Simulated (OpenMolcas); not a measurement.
## Mn⁴⁺: multiconfigurational calculation

System: Mn⁴⁺, among 6 point charges of −1 e at 1.78 Å, tetragonal octahedron (D4h), axial distortion 1.15, whose field is part of the energies.
Method: state-averaged CASSCF, active space 3 electrons in the shell 3d, basis ANO-RCC-VDZP, DKH2 scalar Hamiltonian, spin-orbit coupling by RASSI with atomic mean-field integrals (OpenMolcas).

### Input file
```
&GATEWAY
Coord
1

Mn 0.0 0.0 0.0
Basis=ANO-RCC-VDZP
Group=XYZ
NoMove
AngMom=0.0 0.0 0.0
AMFI
XField
3 Angstrom 0
1.780000 0.000000 0.000000 -1.000000
0.000000 1.780000 0.000000 -1.000000
0.000000 0.000000 2.047000 -1.000000
&SEWARD
&RASSCF
FileOrb=start.orb
Symmetry=1
Spin=4
nActEl=3 0 0
Inactive=3 6
Ras2=5 0
CIRoot=10 10 1
SDav=10
CIMx=300
Iter=120 100
PrWF=0.3
OrbListing=Nothing
MaxOrb=0
>>> COPY $Project.JobIph JOB001
&RASSCF
FileOrb=start.orb
Symmetry=1
Spin=2
nActEl=3 0 0
Inactive=3 6
Ras2=5 0
CIRoot=40 40 1
SDav=40
CIMx=300
Iter=120 100
PrWF=0.3
OrbListing=Nothing
MaxOrb=0
>>> COPY $Project.JobIph JOB002
&RASSI
NrOfJobIphs=2 10 40
1 2 3 4 5 6 7 8 9 10
1 2 3 4 5 6 7 8 9 10 11 12 13 14 15 16 17 18 19 20 21 22 23 24 25 26 27
28 29 30 31 32 33 34 35 36 37 38 39 40
IphNames
JOB001
JOB002
EJob
SpinOrbit
DIPRint=1.0
SOCoupling=1000.0
Subsets=2
Property=9
'ANGMOM' 1 'ANGMOM' 2 'ANGMOM' 3 'MLTPL  1' 1 'MLTPL  1' 2 'MLTPL  1' 3
'AMFI' 1 'AMFI' 2 'AMFI' 3
SOProperty=3
'ANGMOM' 1 'ANGMOM' 2 'ANGMOM' 3
```

The file start.orb holds starting orbitals from an earlier step. A driver script formed the levels outside the program, from RASSI's spin-orbit matrix and the active-space energies, averaged over the components of each term or state.

Command:
```bash
OMP_NUM_THREADS=1 MOLCAS_MEM=1689 MOLCAS_PROJECT=a pymolcas a.inp > a.log  # once for each step of the input, in one work folder
```

### Output (extracts)
```
--- SEWARD ---
Basis set label: MN.ANO-RCC...5S4P2D1F.

      Electronic valence basis set:
      ------------------
      Associated Effective Charge  25.000000 au
      Associated Actual Charge     25.000000 au
      Nuclear Model: Point charge

      Shell  nPrim  nBasis  Cartesian Spherical Contaminant
         s      21       5        X
         p      15       4        X
         d      10       2                 X
         f       6       1                 X
                  Relativistic Douglas-Kroll-Hess integrals:
                    - DKH order of Hamiltonian: 2
                    - DKH order of Properties : 0
                  Atomic mean-field integrals
--- RASSCF ---
Wave function specifications:
      -----------------------------

      Number of closed shell electrons          18
      Number of electrons in active shells       3
      Max number of holes in RAS1 space          0
      Max nr of electrons in RAS3 space          0
      Number of inactive orbitals                9
      Number of active orbitals                  5
      Number of secondary orbitals              20
      Spin quantum number                      1.5
      State symmetry                             1
Orbital specifications:
      -----------------------

      Symmetry species                           1   2
                                                ag  au
      Frozen orbitals                            0   0
      Inactive orbitals                          3   6
      Active orbitals                            5   0
      RAS1 orbitals                              0   0
      RAS2 orbitals                              5   0
      RAS3 orbitals                              0   0
      Secondary orbitals                         7  13
      Deleted orbitals                           0   0
      Number of basis functions                 15  19
      Number of CSFs                            10
      Number of root(s) required                10
      Iter CI   SX   CI       RASSCF       Energy    max ROT     max BLB   max BLB  Level Ln srch  Step   QN
          iter iter root      energy       change     param      element    value   shift minimum  type update
 Nr of preliminary CI iterations:   1
      Total energies have been shifted. Add                -1000.00 au
        1   1    6    0  -159.94294005    0.00E+00  -2.39E-01*   5  11 2 -5.94E-01*  0.00   0.00    SX    NO
        2   1    6    0  -160.33556267   -3.93E-01*  3.92E-02    6  12 2  2.10E-01*  0.00   0.00    SX    NO
        3   1    5    0  -160.34862666   -1.31E-02* -2.59E-02    5  11 2 -4.27E-02*  0.00   0.00    SX    NO
        4   1    5    0  -160.35046270   -1.84E-03*  1.09E-02    6  12 2  2.26E-02*  0.00   0.00    SX    NO
        5   1    5    0  -160.35080856   -3.46E-04* -3.42E-03    4  10 2 -9.77E-03*  0.00   0.69    QN   YES
        6   1    4    0  -160.35089990   -9.13E-05*  1.15E-04    5  11 2 -1.41E-04*  0.00   1.02    QN   YES
        7   1    3    0  -160.35089994   -4.19E-08* -6.70E-05    6   9 1  3.45E-05   0.00   0.88    QN   YES
        8   1    3    0  -160.35089994   -2.25E-09   1.55E-05    6   9 1 -1.07E-05   0.00   0.75    QN   YES
      Convergence after  8 iterations
        9   1    3    0  -160.35089994   -3.51E-10   1.55E-05    5  11 2 -5.16E-07   0.00   0.75    QN   YES
      Natural orbitals and occupation numbers for root  1
      sym 1:   1.000000   1.000000  -0.000000   1.000000   0.000000
      Natural orbitals and occupation numbers for root  2
      sym 1:   1.000000   0.866775   0.133225   0.133225   0.866775
      Natural orbitals and occupation numbers for root  3
      sym 1:   1.000000   0.133225   0.866775   0.866775   0.133225
::    RASSCF root number  1 Total energy:  -1160.38850000
::    RASSCF root number  2 Total energy:  -1160.38175304
::    RASSCF root number  3 Total energy:  -1160.38175304
::    RASSCF root number  4 Total energy:  -1160.37832360
::    RASSCF root number  5 Total energy:  -1160.37314480
::    RASSCF root number  6 Total energy:  -1160.37314480
::    RASSCF root number  7 Total energy:  -1160.37276819
::    RASSCF root number  8 Total energy:  -1160.29337577
::    RASSCF root number  9 Total energy:  -1160.28311810
::    RASSCF root number 10 Total energy:  -1160.28311810
--- RASSCF ---
Wave function specifications:
      -----------------------------

      Number of closed shell electrons          18
      Number of electrons in active shells       3
      Max number of holes in RAS1 space          0
      Max nr of electrons in RAS3 space          0
      Number of inactive orbitals                9
      Number of active orbitals                  5
      Number of secondary orbitals              20
      Spin quantum number                      0.5
      State symmetry                             1
Orbital specifications:
      -----------------------

      Symmetry species                           1   2
                                                ag  au
      Frozen orbitals                            0   0
      Inactive orbitals                          3   6
      Active orbitals                            5   0
      RAS1 orbitals                              0   0
      RAS2 orbitals                              5   0
      RAS3 orbitals                              0   0
      Secondary orbitals                         7  13
      Deleted orbitals                           0   0
      Number of basis functions                 15  19
      Number of CSFs                            40
      Number of root(s) required                40
      Iter CI   SX   CI       RASSCF       Energy    max ROT     max BLB   max BLB  Level Ln srch  Step   QN
          iter iter root      energy       change     param      element    value   shift minimum  type update
 Nr of preliminary CI iterations:   1
      Total energies have been shifted. Add                -1000.00 au
        1   1    5    0  -160.21756389    0.00E+00   1.15E-02    4  11 1 -9.34E-03*  0.00   0.00    SX    NO
        2   1    5    0  -160.21821627   -6.52E-04* -3.42E-03    5  11 2 -1.15E-02*  0.00   0.00    SX    NO
        3   1    4    0  -160.21829019   -7.39E-05*  1.61E-03    5  11 2  4.37E-03*  0.00   0.00    SX    NO
        4   1    4    0  -160.21830416   -1.40E-05* -7.05E-04    5  11 2 -1.97E-03*  0.00   0.00    SX    NO
        5   1    4    0  -160.21830690   -2.73E-06*  2.16E-04    5  11 2  8.67E-04*  0.00   0.69    QN   YES
        6   1    3    0  -160.21830755   -6.59E-07*  3.16E-06    6   9 1  1.34E-06   0.00   1.00    QN   YES
        7   1    2    0  -160.21830755   -5.91E-12  -1.05E-06    6   9 1 -6.82E-07   0.00   0.60    QN   YES
      Convergence after  7 iterations
        8   1    2    0  -160.21830755   -5.68E-12  -1.05E-06    4   9 2  1.17E-08   0.00   0.60    QN   YES
      Natural orbitals and occupation numbers for root  1
      sym 1:   0.856507   0.227619   0.396577   0.856507   0.662789
      Natural orbitals and occupation numbers for root  2
      sym 1:   0.853959   0.255953   0.507931   0.672275   0.709882
      Natural orbitals and occupation numbers for root  3
      sym 1:   0.507931   0.672275   0.255953   0.709882   0.853959
::    RASSCF root number  1 Total energy:  -1160.29045442
::    RASSCF root number  2 Total energy:  -1160.28924911
::    RASSCF root number  3 Total energy:  -1160.28924911
::    RASSCF root number  4 Total energy:  -1160.28886784
::    RASSCF root number  5 Total energy:  -1160.28651099
::    RASSCF root number  6 Total energy:  -1160.28630968
::    RASSCF root number  7 Total energy:  -1160.28452371
::    RASSCF root number  8 Total energy:  -1160.28427756
::    RASSCF root number  9 Total energy:  -1160.28427756
::    RASSCF root number 10 Total energy:  -1160.26378955
::    RASSCF root number 11 Total energy:  -1160.26378955
::    RASSCF root number 12 Total energy:  -1160.26316790
::    RASSCF root number 13 Total energy:  -1160.26147027
::    RASSCF root number 14 Total energy:  -1160.25734870
::    RASSCF root number 15 Total energy:  -1160.25675522
::    RASSCF root number 16 Total energy:  -1160.25675522
::    RASSCF root number 17 Total energy:  -1160.25343789
::    RASSCF root number 18 Total energy:  -1160.25343789
::    RASSCF root number 19 Total energy:  -1160.25286292
::    RASSCF root number 20 Total energy:  -1160.25098101
::    RASSCF root number 21 Total energy:  -1160.24963726
::    RASSCF root number 22 Total energy:  -1160.24963726
::    RASSCF root number 23 Total energy:  -1160.24778609
::    RASSCF root number 24 Total energy:  -1160.24738851
::    RASSCF root number 25 Total energy:  -1160.24454066
::    RASSCF root number 26 Total energy:  -1160.23872284
::    RASSCF root number 27 Total energy:  -1160.23872284
::    RASSCF root number 28 Total energy:  -1160.23540280
::    RASSCF root number 29 Total energy:  -1160.16653398
::    RASSCF root number 30 Total energy:  -1160.16598592
--- RASSI ---
SPIN-FREE ENERGIES:
  (Shifted by EMIN (a.u.) =      -1160.3884999988)

 SF State       Relative EMIN(au)   Rel lowest level(eV)    D:o, cm**(-1)      L_eff

     1             0.0000000000        0.0000000000              0.0000         3.0
     2             0.0067469563        0.1835940327           1480.7857         3.0
     3             0.0067469563        0.1835940327           1480.7857         3.0
     4             0.0101764030        0.2769140317           2233.4623         3.0
     5             0.0153551987        0.4178362421           3370.0766         3.0
     6             0.0153551987        0.4178362421           3370.0766         3.0
     7             0.0157318081        0.4280843071           3452.7328         3.0
     8             0.0951242335        2.5884622585          20877.3561         1.0
    11             0.0980455776        2.6679560810          21518.5170         4.0
    12             0.0992508882        2.7007542535          21783.0521         4.0
    13             0.0992508882        2.7007542535          21783.0521         4.0
    14             0.0996321558        2.7111290738          21866.7307         4.0
    15             0.1019890126        2.7752624151          22384.0009         4.1
    16             0.1021903154        2.7807401442          22428.1818         4.0
    17             0.1039762886        2.8293389491          22820.1576         4.0
    18             0.1042224409        2.8360370956          22874.1818         4.0
    19             0.1042224409        2.8360370956          22874.1818         4.0
    10             0.1053819025        2.8675876514          23128.6542         1.0
     9             0.1053819025        2.8675876514          23128.6542         1.0
    20             0.1247104535        3.3935443187          27370.7808         4.2
    21             0.1247104535        3.3935443187          27370.7808         4.2
    22             0.1253320941        3.4104600215          27507.2152         4.8
    23             0.1270297262        3.4566549441          27879.8023         4.8
    24             0.1311513017        3.5688087280          28784.3836         4.7
    25             0.1317447790        3.5849580675          28914.6368         3.1
    26             0.1317447790        3.5849580675          28914.6368         3.1
    27             0.1350621082        3.6752271924          29642.7064         4.9
    28             0.1350621082        3.6752271924          29642.7064         4.9
    29             0.1356370762        3.6908728707          29768.8973         2.2
    30             0.1375189900        3.7420823519          30181.9296         4.5
    31             0.1388627358        3.7786475391          30476.8478         4.3
    32             0.1388627358        3.7786475391          30476.8478         4.3
    33             0.1407139127        3.8290206299          30883.1341         4.7
    34             0.1411114917        3.8398393054          30970.3926         2.5
    35             0.1439593391        3.9173331810          31595.4229         2.6
    36             0.1497771619        4.0756442027          32872.2874         2.9
    37             0.1497771619        4.0756442027          32872.2874         2.9
    38             0.1530972008        4.1659870643          33600.9517         2.9
    39             0.2219660143        6.0400029481          48715.9092         3.0
    40             0.2225140814        6.0549166147          48836.1960         3.0
Eigenvalues of complex Hamiltonian:
   -----------------------------------
  (Shifted by EMIN (a.u.) =      -1160.3884999988)

 SO State       Relative EMIN(au)   Rel lowest level(eV)    D:o, cm**(-1)     J-value

     1            -0.0009638059        0.0000000000              0.0000         2.1
     2            -0.0009638059        0.0000000000              0.0000         2.1
     3            -0.0007709365        0.0052482449             42.3299         2.3
     4            -0.0007709365        0.0052482449             42.3299         2.3
     5             0.0049509024        0.1609474133           1298.1284         2.2
     6             0.0049509024        0.1609474133           1298.1284         2.2
     7             0.0064990829        0.2030755516           1637.9148         2.9
     8             0.0064990829        0.2030755516           1637.9148         2.9
     9             0.0070821114        0.2189405635           1765.8747         2.5
    10             0.0070821114        0.2189405635           1765.8747         2.5
    11             0.0077093715        0.2360091811           1903.5424         2.6
    12             0.0077093715        0.2360091811           1903.5424         2.6
    13             0.0091930148        0.2763811716           2229.1645         2.1
    14             0.0091930148        0.2763811716           2229.1645         2.1
    15             0.0100250585        0.2990222335           2411.7770         2.2
    16             0.0100250585        0.2990222335           2411.7770         2.2
    17             0.0140421339        0.4083324260           3293.4231         2.4
    18             0.0140421339        0.4083324260           3293.4231         2.4
    19             0.0141577449        0.4114783599           3318.7968         2.6
    20             0.0141577449        0.4114783599           3318.7968         2.6
    21             0.0157733380        0.4554408875           3673.3785         3.3
    22             0.0157733380        0.4554408875           3673.3785         3.3
    23             0.0159890993        0.4613120537           3720.7326         2.7
    24             0.0159890993        0.4613120537           3720.7326         2.7
    25             0.0173837414        0.4992621986           4026.8212         4.0
    26             0.0173837414        0.4992621986           4026.8212         4.0
    27             0.0180760568        0.5181010596           4178.7669         4.2
    28             0.0180760568        0.5181010596           4178.7669         4.2
    29             0.0947422339        2.6042940155          21005.0478         1.4
    30             0.0947422339        2.6042940155          21005.0478         1.4
    31             0.0948173793        2.6063388273          21021.5403         1.7
    32             0.0948173793        2.6063388273          21021.5403         1.7
    33             0.0970694419        2.6676205729          21515.8109         3.5
    34             0.0970694419        2.6676205729          21515.8109         3.5
    35             0.0980974199        2.6955932784          21741.4260         3.3
    36             0.0980974199        2.6955932784          21741.4260         3.3
    37             0.0997890490        2.7416248519          22112.6957         3.8
    38             0.0997890490        2.7416248519          22112.6957         3.8
    39             0.1004306628        2.7590840531          22253.5137         4.1
    40             0.1004306628        2.7590840531          22253.5137         4.1
    41             0.1006737564        2.7656989655          22306.8665         2.6
Weights of the five most important spin-orbit-free states for each spin-orbit state.

 SO State  Total energy (au)           Spin-free states, spin, and weights
 -------------------------------------------------------------------------------------------------------
    1        -0.000964       1 1.5  0.8805    3 1.5  0.0568    2 1.5  0.0568    4 1.5  0.0039    6 1.5  0.0005
    2        -0.000964       1 1.5  0.8805    3 1.5  0.0568    2 1.5  0.0568    4 1.5  0.0039    5 1.5  0.0005
    3        -0.000771       1 1.5  0.9266    4 1.5  0.0330    2 1.5  0.0180    3 1.5  0.0180    6 1.5  0.0016
    4        -0.000771       1 1.5  0.9266    4 1.5  0.0330    2 1.5  0.0180    3 1.5  0.0180    5 1.5  0.0016
    5         0.004951       2 1.5  0.4638    3 1.5  0.4638    1 1.5  0.0308    6 1.5  0.0181    5 1.5  0.0181
    6         0.004951       2 1.5  0.4638    3 1.5  0.4638    1 1.5  0.0308    5 1.5  0.0181    6 1.5  0.0181
    7         0.006499       2 1.5  0.4475    3 1.5  0.4475    1 1.5  0.0788    7 1.5  0.0095    4 1.5  0.0073
    8         0.006499       3 1.5  0.4475    2 1.5  0.4475    1 1.5  0.0788    7 1.5  0.0095    4 1.5  0.0073
    9         0.007082       3 1.5  0.4437    2 1.5  0.4437    7 1.5  0.0524    1 1.5  0.0270    6 1.5  0.0138
   10         0.007082       2 1.5  0.4437    3 1.5  0.4437    7 1.5  0.0524    1 1.5  0.0270    5 1.5  0.0138
   11         0.007709       3 1.5  0.4684    2 1.5  0.4684    5 1.5  0.0223    6 1.5  0.0223    7 1.5  0.0071
   12         0.007709       3 1.5  0.4684    2 1.5  0.4684    6 1.5  0.0223    5 1.5  0.0223    7 1.5  0.0071
```

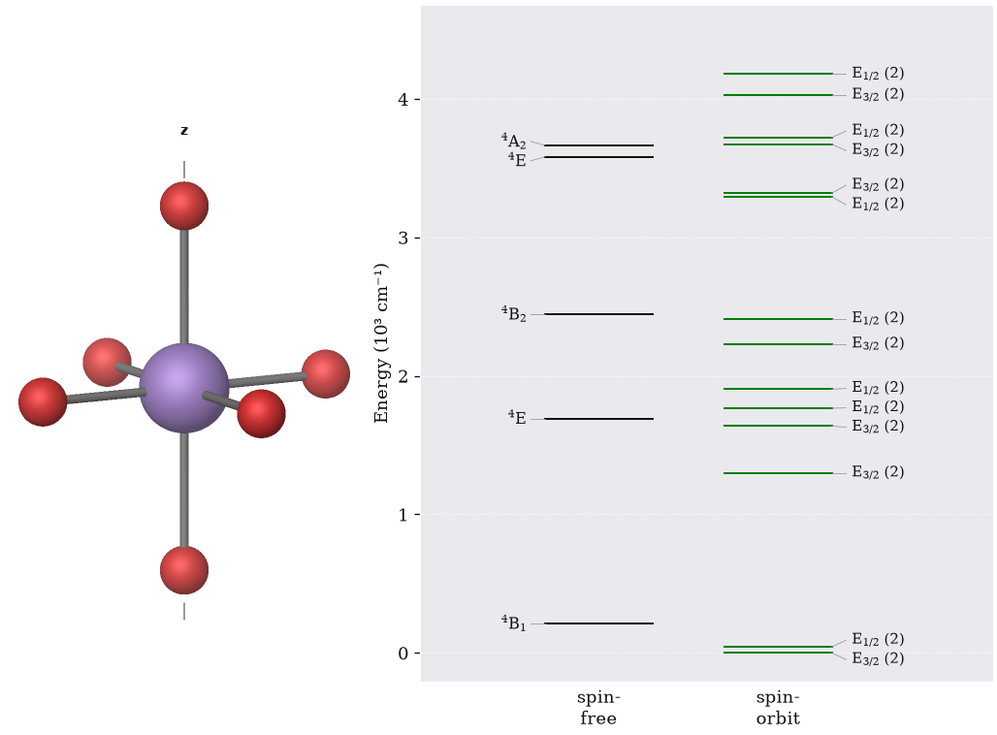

Fig. 1: Mn⁴⁺ (3d³) among 6 point charges of −1 e at 1.78 Å, arranged as: tetragonal octahedron (D4h), axial distortion 1.15, with its levels. Labels give the representation in O, Td, D4 or D3 as the site allows (double group for half-integer spin) where it could be assigned and, in brackets, the degeneracy; spin-free states, where drawn, share the zero of the spin-orbit levels. The ground level is E₃/₂, a Kramers doublet, 100 % from states of spin multiplicity 4. Its principal g values are 1.46, 2.66 and 2.66, easy-plane. The next level lies at 42 cm⁻¹ (E₁/₂). The lowest spin-free state is ⁴B₁, from the free-ion F term; of the same spin there follow at 1,480 cm⁻¹ (⁴E), 2,230 cm⁻¹ (⁴B₂) and 3,370 cm⁻¹ (⁴E) above it.

### Results in brief

- outcome: converged
- energy of the lowest spin-free term: −1160.38850 hartree
- energy of the lowest spin-orbit level: −1160.38946 hartree
- largest spread among components of a term: 0.0 cm⁻¹
- hardware: 1 CPU thread, shared host
- wall time: 10 s

### Remarks

Without dynamic correlation the splittings between terms come out too large, often by 20 to 50 %. Limits: point charges lack covalency, field too small at true ligand charges.
